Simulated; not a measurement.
# SiO₂: a line through an energy map, part 2 of 2

Aim: follow the energy of SiO₂ (P4_2/mnm, No. 136; 6 atoms in the cell) along one coordinate, amplitude of mode 4 (222 cm⁻¹), with the other held at amplitude of mode 5 (369 cm⁻¹) = −0.014 Å.

DFT PBE, scalar-relativistic, plane waves, PAW.

## (8) Changing settings: mp_grid.grid [2, 2, 3], ecutwfc left out

Contents of input.yaml:

```yaml
crystal:
  lattice:
    - [4.2358788266, 0.0, 0.0]
    - [0.0, 4.2358788266, 0.0]
    - [0.0, 0.0, 2.6897743046]
  atoms:
    - { symbol: Si, position: [0.5, 0.5, 0.494646391] }
    - { symbol: Si, position: [0.0, 0.0, 0.005353609] }
    - { symbol: O, position: [0.6836979468, 0.7023276386, -0.002329215] }
    - { symbol: O, position: [0.1836979468, 0.7976723614, 0.502329215] }
    - { symbol: O, position: [0.3163020532, 0.2976723614, -0.002329215] }
    - { symbol: O, position: [0.8163020532, 0.2023276386, 0.502329215] }
kpoints:
  mp_grid: { grid: [2, 2, 3] }
hamiltonian:
  xc: pbe
  pseudopotentials: { kind: paw, paw: { folder: soft_1 } }
scf:
  occupations: { method: gaussian, width: 0.05 }
output:
  forces: true
  eigenvalues: true
  stress: true
```

Launch:

```bash
> dft run input.yaml --threads 2 --pin off --max-ram 4096MiB --backend cpu --events-out ev --progress --plain --runs-dir out
```

The program printed (excerpt; [...] marks lines left out):

```text
Warning: RAYON_NUM_THREADS=2 ignored (pool sized by the plan → 2); use --threads N
[...]
Pseudopotentials: kind: paw
Pseudopotential: Si, paw, valence charge 4, recommended cutoff 420 eV (normal), <dir>
Pseudopotential: O, paw, valence charge 6, recommended cutoff 420 eV (normal), <dir>
Functional definition: PBE
[...]
Crystal: 6 atoms, lattice volume = 48.262 Å³
Basis set: ecut = 420 eV, 961 PW (Γ), exchange–correlation on 60×60×36 points (8 copies of the dense FFT grid, shifted against one another)
Bands: 22, of which v1, the nominal top of the filled ones, is band 16 counted from 1 (15 counted from 0)
Symmetry: 4 space group operations
Space group: P21212 (ITA 18), of the structure as read, at distance tolerance 3.6e-5 Å
k-points: 8 of 12
[...]
SCF iter   1: F=—  HF=-3549.071583 eV  |F-HF|=—  |Δ(HF+E_count)|=         —  Δρ=1.44e-1  dr2=8.19e0  ethr=3.10e-3  ⟨swp⟩=6.0  Hψ=947  notcnv=0
[...]
SCF converged after 7 iterations
Free energy (F): -3546.906068 eV
[...]
E sigma→0 (E₀):  -3546.906068 eV
Fermi energy:    12.477003 eV
[...]
--- Forces (eV/Å), atoms counted from 1 ---
  atom   1  Si     0.00000000     0.00000000     0.20403012
  atom   2  Si     0.00000000     0.00000000    -0.20403012
  atom   3  O      0.09996206    -0.14157967     0.04995075
  atom   4  O      0.09996206     0.14157967    -0.04995075
  atom   5  O     -0.09996206     0.14157967     0.04995075
  atom   6  O     -0.09996206    -0.14157967    -0.04995075
[...]
--- Stress (GPa, compression-positive) ---
        1.340963       0.000000       0.000000
        0.000000      -3.551794       0.000000
        0.000000       0.000000       1.490815
  P = ⅓ Tr σ = -0.2400 GPa (-2.400 kbar)
--- Band table (eV; the first three rows and the last of 8) ---
  k-point 0: bands = ["-12.2110", "-8.8252", "-8.6939", "-8.5878", "-0.6216", "3.5404", "3.9742", "4.0485", "4.7891", "5.0401", "6.9287", "7.0358", "7.4912", "9.0784", "9.1931", "9.9502", "15.0038", "16.6057", "18.2689", "18.3107", "21.1275"]
[...]
```

Run time: 0.6 s. Hardware: 2 threads of AMD EPYC 7R43 (Zen 3), shared host; peak memory 0.32 GiB.

| run | ending | energy change | pressure (GPa) | gap (eV) | force (eV/Å) | cycles | time |
| --- | --- | --- | --- | --- | --- | --- | --- |
| step 7 | converged | 0 | -0.2 | 5.06 | 0.20 | 7 | 5.6 s |
| variant | converged | +21.4 meV/atom | -0.2 | 5.05 | 0.20 | 7 | 0.6 s |

Changing the k-point mesh and cutoff moves the energy by +21.4 meV/atom. More than one kind of setting changed, and this run alone doesn't tell their shares apart. Cost: 0.6 s against 5.6 s. These settings are too coarse to quote as the system's properties.

## (9) The run at (0.000 Å, −0.014 Å)

Contents of input.yaml:

```yaml
crystal:
  lattice:
    - [4.2358788266, 0.0, 0.0]
    - [0.0, 4.2358788266, 0.0]
    - [0.0, 0.0, 2.6897743046]
  atoms:
    - { symbol: Si, position: [0.5, 0.5, 0.494646391] }
    - { symbol: Si, position: [0.0, 0.0, 0.005353609] }
    - { symbol: O, position: [0.6930127927, 0.6930127927, -0.002329215] }
    - { symbol: O, position: [0.1930127927, 0.8069872073, 0.502329215] }
    - { symbol: O, position: [0.3069872073, 0.3069872073, -0.002329215] }
    - { symbol: O, position: [0.8069872073, 0.1930127927, 0.502329215] }
basis:
  ecutwfc: 520.0
kpoints:
  mp_grid: { grid: [6, 6, 8] }
hamiltonian:
  xc: pbe
  pseudopotentials: { kind: paw, paw: { folder: soft_1 } }
scf:
  occupations: { method: gaussian, width: 0.05 }
output:
  forces: true
  stress: true
  eigenvalues: true
```

Launch:

```bash
> dft run input.yaml --threads 2 --pin off --max-ram 4096MiB --backend cpu --events-out ev --progress --plain --runs-dir out
```

The program printed (excerpt; [...] marks lines left out):

```text
[...]
SCF converged after 7 iterations
Free energy (F): -3547.052943 eV
[...]
E sigma→0 (E₀):  -3547.052943 eV
Fermi energy:    12.484252 eV
[...]
--- Forces (eV/Å), atoms counted from 1 ---
  atom   1  Si     0.00000000    -0.00000000     0.20278639
  atom   2  Si     0.00000000     0.00000000    -0.20278639
  atom   3  O      0.00162691     0.00162691     0.05051653
  atom   4  O      0.00162691    -0.00162691    -0.05051653
  atom   5  O     -0.00162691    -0.00162691     0.05051653
  atom   6  O     -0.00162691     0.00162691    -0.05051653
[...]
--- Stress (GPa, compression-positive) ---
        0.022218       0.000000       0.000000
        0.000000       0.022218      -0.000000
        0.000000      -0.000000       0.016768
  P = ⅓ Tr σ = 0.0204 GPa (0.204 kbar)
--- Band table (eV; the first three rows and the last of 50) ---
  k-point 0: bands = ["-12.2326", "-8.7839", "-8.7839", "-8.6116", "-0.6373", "3.7388", "3.7388", "4.0357", "4.7620", "5.0177", "6.9527", "6.9527", "7.4632", "9.1075", "9.1075", "9.9587", "15.0098", "16.6020", "18.2804", "18.2804", "21.0656"]
[...]
```

Run time: 3.3 s. Hardware: 2 threads of AMD EPYC 7R43 (Zen 3), shared host; peak memory 0.42 GiB.

That is 0.0036 eV from the zero.

## (10) What came out

What follows sums up all 2 parts.

```
amplitude of mode 4 (222 cm⁻¹), largest displacement (Å)  step  energy (eV)  slope (eV per Å)  pressure (GPa)  band gap on the k-mesh (eV)  largest force on an atom (eV/Å)
                                                  −0.279     3        0.589              −5.2           −5.01                        5.039                             1.36
                                                  −0.223     4        0.347              −3.6           −3.50                        5.195                             0.94
                                                  −0.167     5        0.183              −2.4           −2.09                        5.160                             0.61
                                                  −0.112     6        0.079              −1.4           −0.96                        5.103                             0.36
                                                  −0.056     7        0.022              −0.7           −0.23                        5.065                             0.20
                                                   0.000     9       0.0036               0.0            0.02                        5.051                             0.20
                                                   0.056     –        0.022               0.7           −0.23                        5.065                             0.20
                                                   0.112     –        0.079               1.4           −0.96                        5.103                             0.36
                                                   0.167     –        0.183               2.4           −2.09                        5.160                             0.61
                                                   0.223     –        0.347               3.6           −3.50                        5.195                             0.94
                                                   0.279     –        0.589               5.2           −5.01                        5.039                             1.36
```

Energies count from the relaxed high-symmetry cell. Rows without a step come from runs not printed here or follow by symmetry. Slopes come from the forces (and the stress, where the cell changes), not from differences of energies.

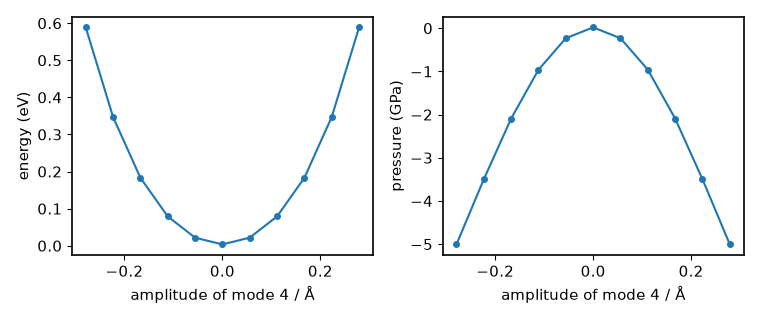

Energy and pressure along the line.

```
                                                                       run         outcome
step 8, run with mp_grid.grid [2, 2, 3], ecutwfc left out (against step 7)  +21.4 meV/atom
```

Of the points computed the energy is lowest at 0.000 Å, 0.0036 eV from the zero. A fit to energies and slopes at the lowest point and its two neighbours puts the minimum at 0.0000 Å, with a curvature of about 12 eV per Å². The highest point computed, at −0.279 Å, lies 0.585 eV above the lowest. This is one cut through a surface in two coordinates; the map's lowest point lies off it.

These are semilocal Kohn-Sham gaps, which aren't the measured quantity. Such gaps usually fall short of the measured ones.
